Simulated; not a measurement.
# PdF4: one candidate structure, part 2 of 3

Where does PdF4 go from the start given, structure reported for this formula (Fdd2, No. 43)?

DFT PBE, scalar-relativistic, plane waves, PAW. Earlier steps stand in the parts before.

### Step 3. Rough relaxation on the coarse mesh

The input, input.yaml:

```yaml
crystal:
  lattice:
    - [0.0, 4.6695, 2.914]
    - [4.62, 0.0, 2.914]
    - [4.62, 4.6695, 0.0]
  atoms:
    - { symbol: Pd, position: [0.495, 0.495, 0.005] }
    - { symbol: Pd, position: [0.245, 0.245, 0.755] }
    - { symbol: F, position: [0.789, 0.211, 0.025] }
    - { symbol: F, position: [0.211, 0.789, 0.975] }
    - { symbol: F, position: [0.225, 0.275, 0.461] }
    - { symbol: F, position: [0.275, 0.225, 0.039] }
    - { symbol: F, position: [0.288, 0.69, 0.528] }
    - { symbol: F, position: [0.69, 0.288, 0.494] }
    - { symbol: F, position: [0.722, 0.756, 0.962] }
    - { symbol: F, position: [0.756, 0.722, 0.56] }
basis:
  ecutwfc: 420
kpoints:
  mp_grid: { grid: [4, 4, 4] }
hamiltonian:
  xc: pbe
scf:
  occupations: { method: gaussian, width: 0.1 }
  lower_state_search: "off"
output:
  forces: true
  stress: true
  eigenvalues: true
relax:
  adjacent_minimum: "off"
  f_tol: 0.04
  max_steps: 70
  cell: { stress_tol: 0.4 }
```

Started as:

```bash
dft run input.yaml --threads 1 --pin off --max-ram 2560MiB --backend cpu --events-out ev --progress --plain --runs-dir out
```

The program printed:

```text
Warning: RAYON_NUM_THREADS=1 ignored (pool sized by the plan → 1); use --threads N
Engine: dft, aarch64-unknown-linux-gnu
Pseudopotentials: kind: paw
Pseudopotential: Pd, paw, valence charge 18, recommended cutoff 420 eV (normal), Pd.paw
Pseudopotential: F, paw, valence charge 7, recommended cutoff 420 eV (normal), F.paw
Functional definition: PBE
  parameter kappa = 0.804
  parameter beta = 0.06672455060314922
  exchange = pbe_x(kappa = kappa, mu = beta*pi^2/3)
  correlation = pbe_c(beta = beta)
Crystal: 10 atoms, lattice volume = 125.728 Å³
Basis set: ecut = 420 eV, 2457 PW (Γ), exchange–correlation on 80×80×90 points (8 copies of the dense FFT grid, shifted against one another)
Bands: 56, of which v1, the nominal top of the filled ones, is band 46 counted from 1 (45 counted from 0)
Symmetry: 4 space group operations
Space group: Fdd2 (ITA 43), of the structure as read, at distance tolerance 5.0e-5 Å
k-points: 18 of 64 (time reversal used)
Non-local potential: Pd, projectors of the file, l = 0: 2, l = 1: 2, l = 2: 2, l = 3: 1
Non-local potential: F, projectors of the file, l = 0: 2, l = 1: 2, l = 2: 1
PAW form: soft (Blöchl's): semilocal exchange-correlation on the pseudo side does not see the compensation charge
PAW one-centre angular grid: Pd, 590 points (default); XC on 64 Gauss nodes
PAW one-centre angular grid: F, 110 points (default); XC on 64 Gauss nodes
Initial density: superposition of atomic densities (neutral atoms: chi_scale 0, normalization atom), corrected by the library's trained network
Initial wavefunctions: pseudopotential atomic-orbital guess
Functional: x = pbe(κ = 0.804, μ = 0.2195149727645171), c = pbe(β = 0.06672455060314922)
SCF iter   1: F=—  HF=-20401.608182 eV  |F-HF|=—  |Δ(HF+E_count)|=         —  Δρ=8.07e-3  dr2=2.98e-2  ethr=1.77e-3  ⟨swp⟩=6.4  Hψ=4011  notcnv=0  defer=9
preconditioner: auto → Resta (q_TF=auto, 2.590 Å⁻¹)  ε∞=4.8  [insulator: Δε(μ)=0.725 eV  Ē_g=14.851 eV  σ=0.100 eV  W_gap=1.00  n_scr=42 (ndim 8)  ℏωp=28.9 eV  f_vac=0.175  D(μ)=0.00/eV (n_scr^D=0)  ε∞_Penn≈4.8]
SCF iter   2: F=—  HF=-20401.605905 eV  |F-HF|=—  |Δ(HF+E_count)|=   2.28e-3  Δρ=4.87e-3  dr2=9.56e-3  ethr=3.24e-5  ⟨swp⟩=2.1  Hψ=1762  notcnv=0  defer=20
SCF iter   3: F=—  HF=-20401.605382 eV  |F-HF|=—  |Δ(HF+E_count)|=   5.23e-4  Δρ=2.27e-3  dr2=5.76e-3  ethr=1.04e-5  ⟨swp⟩=2.0  Hψ=1512  notcnv=0  defer=20
SCF iter   4: F=—  HF=-20401.604729 eV  |F-HF|=—  |Δ(HF+E_count)|=   6.53e-4  Δρ=4.34e-4  dr2=2.23e-4  ethr=6.26e-6  ⟨swp⟩=2.2  Hψ=1487  notcnv=0  defer=20
SCF iter   5: F=—  HF=-20401.604739 eV  |F-HF|=—  |Δ(HF+E_count)|=   9.72e-6  Δρ=2.53e-4  dr2=6.38e-5  ethr=2.43e-7  ⟨swp⟩=2.2  Hψ=1468  notcnv=0  defer=20
SCF iter   6: F=—  HF=-20401.604883 eV  |F-HF|=—  |Δ(HF+E_count)|=   1.44e-4  Δρ=1.07e-4  dr2=1.13e-5  ethr=6.93e-8  ⟨swp⟩=2.0  Hψ=1453  notcnv=0  defer=20
SCF iter   7: F=—  HF=-20401.604883 eV  |F-HF|=—  |Δ(HF+E_count)|=   5.73e-7  Δρ=2.64e-5  dr2=7.77e-7  ethr=1.23e-8  ⟨swp⟩=2.0  Hψ=1298  notcnv=0  defer=20
SCF iter   8: F=—  HF=-20401.604884 eV  |F-HF|=—  |Δ(HF+E_count)|=   5.62e-7  Δρ=1.05e-5  dr2=1.28e-7  ethr=8.45e-10  ⟨swp⟩=2.0  Hψ=1403  notcnv=0  defer=20
SCF iter   9: F=-20401.604884 eV  HF=-20401.604884 eV  |F-HF|=2.81e-9  |Δ(HF+E_count)|=   4.16e-8  Δρ=1.96e-6  dr2=4.82e-9  ethr=1.09e-10  ⟨swp⟩=9.9  Hψ=4056  notcnv=0
SCF 1 converged in 9 iterations: F = -20401.604884 eV  dr2 = 4.82e-9
relax step   1: F+E_penalty+E_count = -20401.60488408 eV  Δ(F+E_penalty+E_count) = +0.000e0 eV  max|allowed force component| = 4.407e0 eV/Å  Δτ_max = 0.0000 Å  P = +2.417 GPa  Ω = 125.728 Å³  (9 SCF iters, dr2 threshold 1.00e-7 eV, accepted)
Crystal: 10 atoms, lattice volume = 129.335 Å³
Basis set: ecut = 420 eV, 2513 PW (Γ), exchange–correlation on 80×80×90 points (8 copies of the dense FFT grid, shifted against one another)
Initial density: handed on by an earlier stage of this run
Initial wavefunctions: those handed on with the density
iter 1 solved again at ethr=3.01e-4 eV; its pass at ethr=3.10e-3 eV (dr2=2.77e-1 eV) is discarded
SCF iter   1: F=—  HF=-20402.134181 eV  |F-HF|=—  |Δ(HF+E_count)|=         —  Δρ=4.08e-2  dr2=2.77e-1  ethr=3.01e-4  ⟨swp⟩=2.3  Hψ=5155  notcnv=0
preconditioner: auto → Resta (q_TF=auto, 2.578 Å⁻¹)  ε∞=4.7  [insulator: Δε(μ)=0.796 eV  Ē_g=14.760 eV  σ=0.100 eV  W_gap=1.00  n_scr=42 (ndim 8)  ℏωp=28.5 eV  f_vac=0.199  D(μ)=0.00/eV (n_scr^D=0)  ε∞_Penn≈4.7]
SCF iter   2: F=—  HF=-20402.172402 eV  |F-HF|=—  |Δ(HF+E_count)|=   3.82e-2  Δρ=2.05e-2  dr2=7.17e-2  ethr=3.01e-4  ⟨swp⟩=2.0  Hψ=1084  notcnv=0
SCF iter   3: F=—  HF=-20402.198011 eV  |F-HF|=—  |Δ(HF+E_count)|=   2.56e-2  Δρ=5.94e-3  dr2=2.62e-2  ethr=7.80e-5  ⟨swp⟩=2.8  Hψ=1705  notcnv=0
SCF iter   4: F=—  HF=-20402.193421 eV  |F-HF|=—  |Δ(HF+E_count)|=   4.59e-3  Δρ=1.04e-3  dr2=1.20e-3  ethr=2.85e-5  ⟨swp⟩=2.9  Hψ=1805  notcnv=0
SCF iter   5: F=—  HF=-20402.193480 eV  |F-HF|=—  |Δ(HF+E_count)|=   5.84e-5  Δρ=6.97e-4  dr2=5.41e-4  ethr=1.31e-6  ⟨swp⟩=2.5  Hψ=1654  notcnv=0
SCF iter   6: F=—  HF=-20402.193552 eV  |F-HF|=—  |Δ(HF+E_count)|=   7.23e-5  Δρ=2.03e-4  dr2=5.86e-5  ethr=5.88e-7  ⟨swp⟩=2.8  Hψ=1652  notcnv=0
SCF iter   7: F=—  HF=-20402.193572 eV  |F-HF|=—  |Δ(HF+E_count)|=   1.99e-5  Δρ=5.51e-5  dr2=3.92e-6  ethr=6.37e-8  ⟨swp⟩=2.4  Hψ=1520  notcnv=0
SCF iter   8: F=-20402.193575 eV  HF=-20402.193574 eV  |F-HF|=2.22e-7  |Δ(HF+E_count)|=   2.57e-6  Δρ=1.22e-5  dr2=2.19e-7  ethr=1.09e-9  ⟨swp⟩=7.2  Hψ=4054  notcnv=0
SCF 2 converged in 8 iterations: F = -20402.193575 eV  dr2 = 2.19e-7
relax step   2: F+E_penalty+E_count = -20402.19357453 eV  Δ(F+E_penalty+E_count) = -5.887e-1 eV  max|allowed force component| = 1.089e0 eV/Å  Δτ_max = 0.0797 Å  P = +0.618 GPa  Ω = 129.335 Å³  energy of the carried Pulay correction = -1.814e-2 eV  (8 SCF iters, dr2 threshold 1.00e-6 eV, accepted)
Crystal: 10 atoms, lattice volume = 133.556 Å³
Basis set: ecut = 420 eV, 2611 PW (Γ), exchange–correlation on 80×80×90 points (8 copies of the dense FFT grid, shifted against one another)
iter 1 solved again at ethr=7.36e-5 eV; its pass at ethr=3.10e-3 eV (dr2=6.77e-2 eV) is discarded
SCF iter   1: F=—  HF=-20402.214643 eV  |F-HF|=—  |Δ(HF+E_count)|=         —  Δρ=1.93e-2  dr2=6.73e-2  ethr=7.36e-5  ⟨swp⟩=1.9  Hψ=4464  notcnv=0
preconditioner: auto → Resta (q_TF=auto, 2.564 Å⁻¹)  ε∞=4.6  [insulator: Δε(μ)=0.821 eV  Ē_g=14.695 eV  σ=0.100 eV  W_gap=1.00  n_scr=42 (ndim 8)  ℏωp=28.0 eV  f_vac=0.223  D(μ)=0.00/eV (n_scr^D=0)  ε∞_Penn≈4.6]
SCF iter   2: F=—  HF=-20402.218582 eV  |F-HF|=—  |Δ(HF+E_count)|=   3.94e-3  Δρ=9.56e-3  dr2=1.81e-2  ethr=7.32e-5  ⟨swp⟩=1.2  Hψ=1144  notcnv=0
SCF iter   3: F=—  HF=-20402.223470 eV  |F-HF|=—  |Δ(HF+E_count)|=   4.89e-3  Δρ=3.79e-3  dr2=1.19e-2  ethr=1.96e-5  ⟨swp⟩=2.6  Hψ=1741  notcnv=0
SCF iter   4: F=—  HF=-20402.221987 eV  |F-HF|=—  |Δ(HF+E_count)|=   1.48e-3  Δρ=6.17e-4  dr2=4.21e-4  ethr=1.29e-5  ⟨swp⟩=2.2  Hψ=1233  notcnv=0
SCF iter   5: F=—  HF=-20402.222069 eV  |F-HF|=—  |Δ(HF+E_count)|=   8.18e-5  Δρ=4.91e-4  dr2=2.05e-4  ethr=4.58e-7  ⟨swp⟩=2.2  Hψ=1498  notcnv=0
SCF iter   6: F=—  HF=-20402.222041 eV  |F-HF|=—  |Δ(HF+E_count)|=   2.82e-5  Δρ=1.15e-4  dr2=1.70e-5  ethr=2.22e-7  ⟨swp⟩=2.7  Hψ=1702  notcnv=0
SCF iter   7: F=—  HF=-20402.222048 eV  |F-HF|=—  |Δ(HF+E_count)|=   6.71e-6  Δρ=2.82e-5  dr2=1.10e-6  ethr=1.84e-8  ⟨swp⟩=2.1  Hψ=1624  notcnv=0
SCF iter   8: F=-20402.222048 eV  HF=-20402.222048 eV  |F-HF|=3.86e-8  |Δ(HF+E_count)|=   5.77e-7  Δρ=6.62e-6  dr2=4.17e-8  ethr=1.09e-9  ⟨swp⟩=5.9  Hψ=3740  notcnv=0
SCF 3 converged in 8 iterations: F = -20402.222048 eV  dr2 = 4.17e-8
relax step   3: F+E_penalty+E_count = -20402.22204820 eV  Δ(F+E_penalty+E_count) = -2.847e-2 eV  max|allowed force component| = 1.843e-1 eV/Å  Δτ_max = 0.0389 Å  P = +0.157 GPa  Ω = 133.556 Å³  energy of the carried Pulay correction = -3.874e-2 eV  (8 SCF iters, dr2 threshold 1.00e-6 eV, accepted)
[... 12 lines left out ...]
relax step   4: F+E_penalty+E_count = -20402.23521060 eV  Δ(F+E_penalty+E_count) = -1.316e-2 eV  max|allowed force component| = 1.537e-2 eV/Å  Δτ_max = 0.0187 Å  P = +0.096 GPa  Ω = 132.201 Å³  energy of the carried Pulay correction = -3.220e-2 eV  (7 SCF iters, dr2 threshold 1.00e-6 eV, accepted)
[... 11 lines left out ...]
relax step   5: F+E_penalty+E_count = -20402.28073054 eV  Δ(F+E_penalty+E_count) = -4.552e-2 eV  max|allowed force component| = 1.567e-2 eV/Å  Δτ_max = 0.0000 Å  P = +0.752 GPa  Ω = 132.201 Å³  stress off target by 7.92e-1 GPa  SCF on the basis re-selected at this cell (its energy is not comparable with the rows above)  (7 SCF iters)
[... 13 lines left out ...]
relax step   6: F+E_penalty+E_count = -20402.27886389 eV  Δ(F+E_penalty+E_count) = +1.867e-3 eV  max|allowed force component| = 7.148e-2 eV/Å  Δτ_max = 0.0341 Å  P = -0.066 GPa  Ω = 133.925 Å³  energy of the carried Pulay correction = -8.724e-3 eV  (7 SCF iters, dr2 threshold 1.00e-6 eV, accepted)
[... 13 lines left out ...]
relax step   7: F+E_penalty+E_count = -20402.27764015 eV  Δ(F+E_penalty+E_count) = +1.224e-3 eV  max|allowed force component| = 7.965e-3 eV/Å  Δτ_max = 0.0461 Å  P = +0.111 GPa  Ω = 134.842 Å³  energy of the carried Pulay correction = -1.364e-2 eV  (8 SCF iters, dr2 threshold 3.19e-7 eV, accepted)
iter 1 solved again at ethr=4.69e-7 eV; its pass at ethr=3.10e-3 eV (dr2=4.31e-4 eV) is discarded
SCF iter   1: F=—  HF=-20402.290440 eV  |F-HF|=—  |Δ(HF+E_count)|=         —  Δρ=3.69e-4  dr2=1.83e-5  ethr=4.69e-7  ⟨swp⟩=3.0  Hψ=6314  notcnv=0
preconditioner: auto → Resta (q_TF=auto, 2.560 Å⁻¹)  ε∞=4.6  [insulator: Δε(μ)=0.811 eV  Ē_g=14.619 eV  σ=0.100 eV  W_gap=1.00  n_scr=42 (ndim 8)  ℏωp=27.9 eV  f_vac=0.227  D(μ)=0.00/eV (n_scr^D=0)  ε∞_Penn≈4.6]
SCF iter   2: F=—  HF=-20402.291939 eV  |F-HF|=—  |Δ(HF+E_count)|=   1.50e-3  Δρ=1.77e-4  dr2=7.87e-6  ethr=1.99e-8  ⟨swp⟩=2.0  Hψ=1684  notcnv=0
SCF iter   3: F=—  HF=-20402.292613 eV  |F-HF|=—  |Δ(HF+E_count)|=   6.74e-4  Δρ=9.02e-5  dr2=2.37e-6  ethr=8.56e-9  ⟨swp⟩=2.8  Hψ=1498  notcnv=0
SCF iter   4: F=—  HF=-20402.292718 eV  |F-HF|=—  |Δ(HF+E_count)|=   1.05e-4  Δρ=1.84e-5  dr2=1.30e-7  ethr=2.57e-9  ⟨swp⟩=2.3  Hψ=1532  notcnv=0
SCF iter   5: F=—  HF=-20402.292722 eV  |F-HF|=—  |Δ(HF+E_count)|=   3.50e-6  Δρ=6.61e-6  dr2=3.68e-8  ethr=1.42e-10  ⟨swp⟩=2.0  Hψ=1525  notcnv=0
SCF iter   6: F=-20402.292722 eV  HF=-20402.292722 eV  |F-HF|=1.04e-8  |Δ(HF+E_count)|=   8.53e-9  Δρ=1.53e-6  dr2=2.32e-9  ethr=6.96e-12  ⟨swp⟩=2.8  Hψ=3772  notcnv=0
SCF 8 converged in 6 iterations: F = -20402.292722 eV  dr2 = 2.32e-9
relax step   8: F+E_penalty+E_count = -20402.29272154 eV  Δ(F+E_penalty+E_count) = -1.508e-2 eV  max|allowed force component| = 8.515e-3 eV/Å  Δτ_max = 0.0000 Å  P = +0.202 GPa  Ω = 134.842 Å³  stress off target by 3.25e-1 GPa  SCF on the basis re-selected at this cell (its energy is not comparable with the rows above)  (6 SCF iters)
basis re-selected at this cell: Δ(F+E_penalty+E_count) = -1.508e-2 eV, ΔP = +0.091 GPa vs the last step (what re-selecting the basis moved, of the pressure what is left beyond the Pulay correction that the steps carried, after the strain that the cell walked since its last selection, with what the two solves' SCF thresholds leave and, on support functions, any second-order correction that the steps lacked; it is no measure of the basis error at this ecutwfc). This SCF's stress stands 3.25e-1 GPa from its target on what of the cell is left free (relax.cell.stress_tol is 4.00e-1 GPa) and its largest allowed force component is 8.51e-3 eV/Å (relax.f_tol is 4.00e-2 eV/Å): within both
SCF converged after 6 iterations
Free energy (F): -20402.292722 eV
Harris-Foulkes:  -20402.292722 eV  (|F-HF|=1.04e-8)
Internal energy: -20402.292722 eV  (E = F + TS)
E sigma→0 (E₀):  -20402.292722 eV
Fermi energy:    3.246708 eV
--- Per-component energies (eV) ---
  E_band       = -1233.607832
  E_kinetic    = 2643.597716
  E_local      = -11501.992245  (includes V_loc(G=0)·N_el)
  E_nonlocal   = 1019.457364
  E_hartree    = 4500.123255
  E_xc         = -964.037322
  E_vxc        = -1225.873238  (∫ρ·V_xc dr)
  E_paw        = -9093.077237  (= ΣΔE_a)
  E_vpaw       = -1169.063538  (= ΣTr[D̂ρ^β])
  E_aug_tail   = 0.016463  (compensation charges beyond the density's cutoff)
  E_ewald      = -7006.380716
  E_smearing   = -0.000000  (= −TS)
  E_closure    = 0.000000  (closes the sum)
  Σ components = -20402.292722   (vs F -20402.292722, Δ=0.00e0)
--- Forces (eV/Å), atoms counted from 1 ---
  atom   1  Pd     0.00000000     0.00000000    -0.00851379
  atom   2  Pd     0.00000000     0.00000000    -0.00851379
  atom   3  F     -0.00535517     0.00043931    -0.00326684
  atom   4  F      0.00535517    -0.00043931    -0.00326684
  atom   5  F     -0.00535517    -0.00043931    -0.00326684
  atom   6  F      0.00535517     0.00043931    -0.00326684
  atom   7  F      0.00530997    -0.00643233     0.00752655
  atom   8  F     -0.00530997     0.00643233     0.00752655
  atom   9  F      0.00530997     0.00643233     0.00752655
  atom  10  F     -0.00530997    -0.00643233     0.00752655
  max |Σ_I F_I| component: 1.13e-5 eV/Å
--- Stress (GPa, compression-positive) ---
        0.186669       0.000000       0.000000
        0.000000       0.094085       0.000000
        0.000000       0.000000       0.325364
  P = ⅓ Tr σ = 0.2020 GPa (2.020 kbar)
--- Band table (eV; the first three rows and the last of 18) ---
  k-point 0: bands = ["-82.9889", "-82.9884", "-48.6620", "-48.6619", "-48.6231", "-48.6228", "-48.6017", "-48.5996", "-19.7674", "-19.4260", "-19.2976", "-19.2960", "-18.2339", "-18.0431", "-18.0408", "-17.9679", "-4.1059", "-3.7101", "-3.1716", "-3.1687", "-2.5650", "-2.0688", "-2.0537", "-2.0469", "-2.0124", "-1.4706", "-0.9678", "-0.9040", "-0.7739", "-0.4809", "-0.2518", "0.3318", "0.3330", "0.3621", "0.7537", "0.7762", "0.8454", "1.0590", "1.2938", "1.3085", "1.9334", "2.2500", "2.2698", "2.2880", "2.3760", "2.8529", "3.6763", "4.6757", "4.6774", "4.7989", "9.6015", "15.3840", "15.3873", "15.8176", "15.8535", "16.4800"]
  k-point 1: bands = ["-82.9889", "-82.9884", "-48.6620", "-48.6617", "-48.6234", "-48.6229", "-48.6013", "-48.5997", "-19.7155", "-19.4343", "-19.3336", "-19.2977", "-18.2280", "-18.0615", "-18.0425", "-17.9696", "-4.0632", "-3.7291", "-3.2395", "-3.0566", "-2.4102", "-2.2750", "-1.9971", "-1.8608", "-1.6680", "-1.4083", "-1.0646", "-1.0001", "-0.8136", "-0.4952", "-0.3287", "-0.0502", "0.2366", "0.3021", "0.6232", "0.7464", "0.8352", "1.0431", "1.3697", "1.4008", "2.0248", "2.1059", "2.2919", "2.3300", "2.4767", "2.7984", "3.6883", "4.4034", "4.6397", "4.9152", "10.3320", "14.2729", "15.2479", "15.3848", "15.9095", "16.2216"]
  k-point 2: bands = ["-82.9888", "-82.9885", "-48.6620", "-48.6615", "-48.6239", "-48.6229", "-48.6010", "-48.5999", "-19.6490", "-19.4539", "-19.3722", "-19.2986", "-18.2228", "-18.0829", "-18.0432", "-17.9701", "-3.9917", "-3.8143", "-3.3022", "-2.7458", "-2.2766", "-2.1821", "-2.1239", "-1.6842", "-1.5830", "-1.3931", "-1.2477", "-1.0730", "-0.8083", "-0.5702", "-0.4561", "-0.1220", "0.2128", "0.2669", "0.4897", "0.6295", "0.6997", "1.0896", "1.4086", "1.4946", "2.0161", "2.1290", "2.2950", "2.3478", "2.5500", "2.7493", "3.7990", "4.0596", "4.6036", "4.9749", "11.6748", "12.7197", "15.1117", "15.1499", "15.7999", "16.0532"]
  k-point 17: bands = ["-82.9886", "-82.9886", "-48.6621", "-48.6621", "-48.6228", "-48.6228", "-48.6007", "-48.6007", "-19.5806", "-19.5806", "-19.2976", "-19.2976", "-18.1231", "-18.1231", "-18.0482", "-18.0482", "-4.0183", "-4.0183", "-3.1556", "-3.1556", "-1.8866", "-1.8866", "-1.6694", "-1.6694", "-1.6580", "-1.6580", "-0.8817", "-0.8817", "-0.8697", "-0.8697", "-0.2827", "-0.2827", "0.0386", "0.0386", "0.5603", "0.5603", "0.8076", "0.8076", "1.5059", "1.5059", "2.2854", "2.2854", "2.3591", "2.3591", "2.4307", "2.4307", "3.7922", "3.7922", "4.6751", "4.6751", "13.1899", "13.1899", "14.0231", "14.0231", "15.2057", "15.2057"]
--- Relaxed structure (6 steps of the walk, 6 accepted, 2 SCFs on fresh bases) ---
  F+E_penalty+E_count = -20402.29272154 eV   max|allowed force component| = 8.515e-3 eV/Å   (the final SCF, on the basis selected at the relaxed cell)
  cell:  # Å, volume = 134.8419 Å³
    - [0.0, 4.740652351215328, 3.0340651537402894]
    - [4.687398081101175, 0.0, 3.0340651537402894]
    - [4.687398081101175, 4.740652351215328, 0.0]
  atoms:
    - { symbol: Pd, position: [0.5122847361455206, 0.5122847361455206, -0.012284736145520614] }
    - { symbol: Pd, position: [0.2622847361455205, 0.2622847361455205, 0.7377152638544795] }
    - { symbol: F, position: [0.803562938298956, 0.21171535381838263, -0.00013907133300605778] }
    - { symbol: F, position: [0.21171535381838258, 0.8035629382989561, 0.9848607792156674] }
    - { symbol: F, position: [0.25013907133300617, 0.2651392207843325, 0.446437061701044] }
    - { symbol: F, position: [0.2651392207843325, 0.25013907133300617, 0.03828464618161731] }
    - { symbol: F, position: [0.26982558551833624, 0.6756113862188048, 0.535109214248308] }
    - { symbol: F, position: [0.6756113862188049, 0.26982558551833613, 0.519453814014551] }
    - { symbol: F, position: [0.714890785751692, 0.7305461859854487, 0.9801744144816639] }
    - { symbol: F, position: [0.7305461859854487, 0.714890785751692, 0.5743886137811954] }
```

Run time: 96 s. Hardware: 1 thread of Arm Neoverse V1, shared host; peak memory 0.4 GiB.

The steps of the relaxation:

```csv
step,E - E(step 1) (eV/cell),largest force component (eV/Å),pressure (GPa),volume (Å³)
1,0.0000,4.4073,2.42,125.73
2,-0.5887,1.0894,0.62,129.33
3,-0.6172,0.1843,0.16,133.56
4,-0.6303,0.0154,0.10,132.20
5,-0.6758,0.0157,0.75,132.20
6,-0.6740,0.0715,-0.07,133.92
7,-0.6728,0.0080,0.11,134.84
8,-0.6878,0.0085,0.20,134.84
```

Step 1 is the start. Steps 5, 8 each repeat the geometry before them on a plane-wave basis chosen anew, so the energy can jump there without any move.

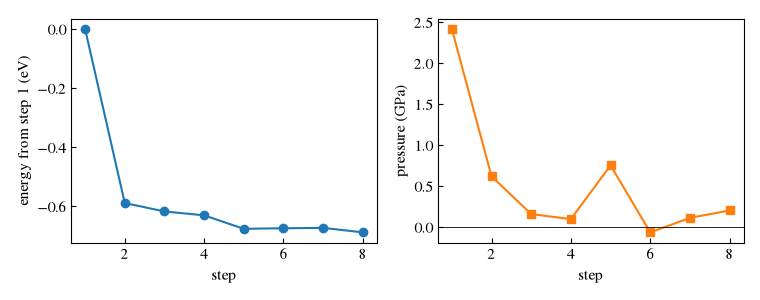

Energy and pressure along the relaxation.

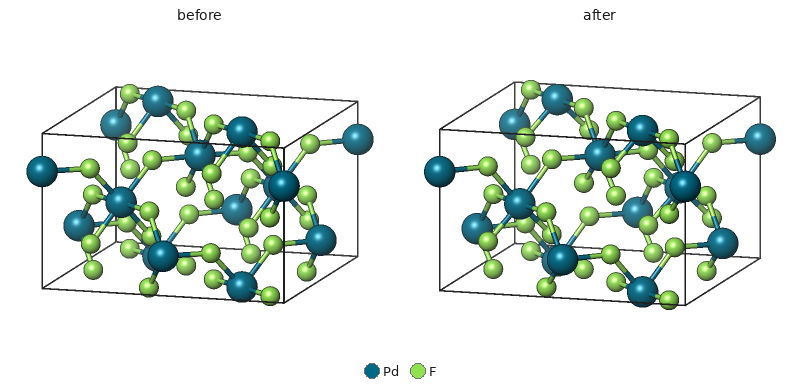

The structure before (left) and after (right) the relaxation, drawn at the same scale.

Lengths and angles in the start's conventional setting:

|  | before | after | change |
| --- | --- | --- | --- |
| a (Å) | 9.240 | 9.375 | +1.5 % |
| b (Å) | 9.339 | 9.481 | +1.5 % |
| c (Å) | 5.828 | 6.068 | +4.1 % |
| volume (Å³/atom) | 12.57 | 13.48 | +7.2 % |
| shortest distance (Å) | 1.907 | 1.860 | -2.5 % |
| space group (0.01 Å) | Fdd2 | Fdd2 | same |

The run keeps the 4 symmetry operations of the start, so it could not have lowered the symmetry.

[end of part 2 of 3]
